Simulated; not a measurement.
# Infrared and Raman spectrum of LiC from first principles

LiC in the orthorhombic space group Immm, with a = 3.502 Å, b = 4.740 Å and c = 5.192 Å. The modes were computed with LDA by linear response. Each line is drawn with a width of 12 cm⁻¹, chosen for the plot; the lines are those of transverse modes, and the longitudinal ones of polar modes lie higher.

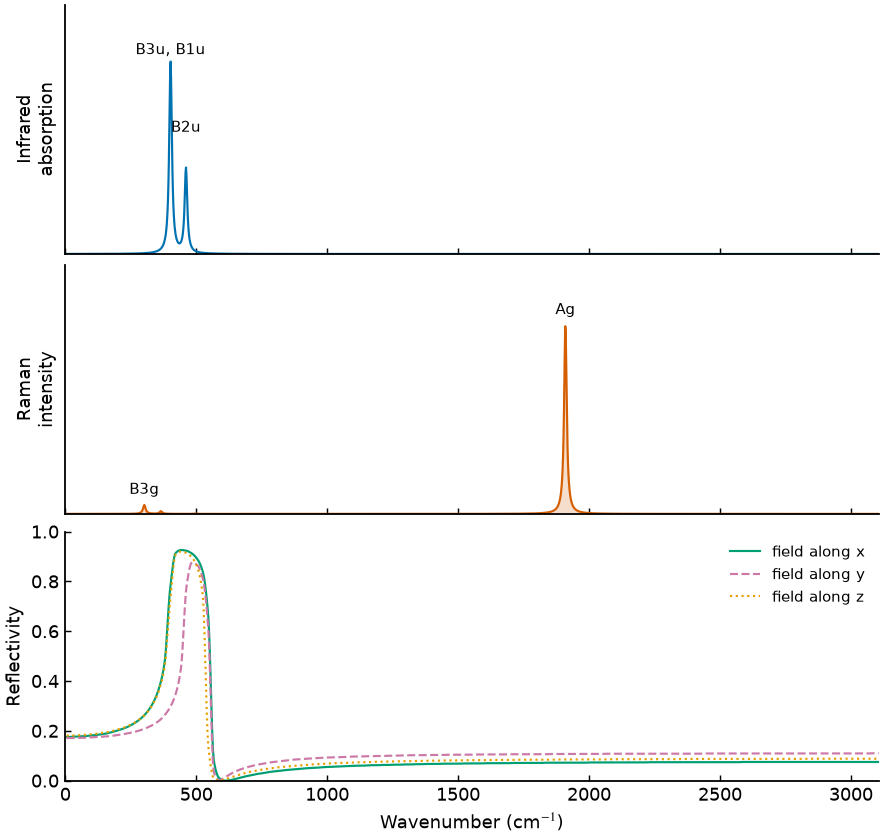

The primitive cell has four atoms, so there are 9 optical modes at the zone centre; they fall on nine frequencies. In the infrared spectrum the B3u mode at 401.0 cm⁻¹ is the strongest. In the Raman spectrum the Ag mode at 1909.6 cm⁻¹ stands out. The crystal has a centre of inversion, so no mode shows in both spectra. The modes at 331 and 437 cm⁻¹ have next to no strength in either spectrum. With the field along x more than 80 % of the light is reflected from about 405 to 530 cm⁻¹: the reststrahlen band. The reflectivity treats each mode as an oscillator whose damping is assumed to be 2 % of its frequency.

| frequency (cm⁻¹) | modes | symmetry | infrared (strongest = 100) | Raman (strongest = 100) |
| --- | --- | --- | --- | --- |
| 301.7 | 1 | B3g | 0 | 4.7 |
| 331.2 | 1 | B2g | 0 | 0 |
| 365.1 | 1 | B1g | 0 | 1.4 |
| 401.0 | 1 | B3u | 100 | 0 |
| 402.9 | 1 | B1u | 97 | 0 |
| 437.3 | 1 | B3g | 0 | 0 |
| 460.7 | 1 | B2u | 85 | 0 |
| 495.0 | 1 | Ag | 0 | 0.1 |
| 1909.6 | 1 | Ag | 0 | 100 |

Run time: 5.8 min on 8 threads of Arm Neoverse V1, shared host (DFPT phonons and Raman tensors, LDA, LiC, 4 atoms, k-mesh 8×8×8, cutoff 1006.8 eV).
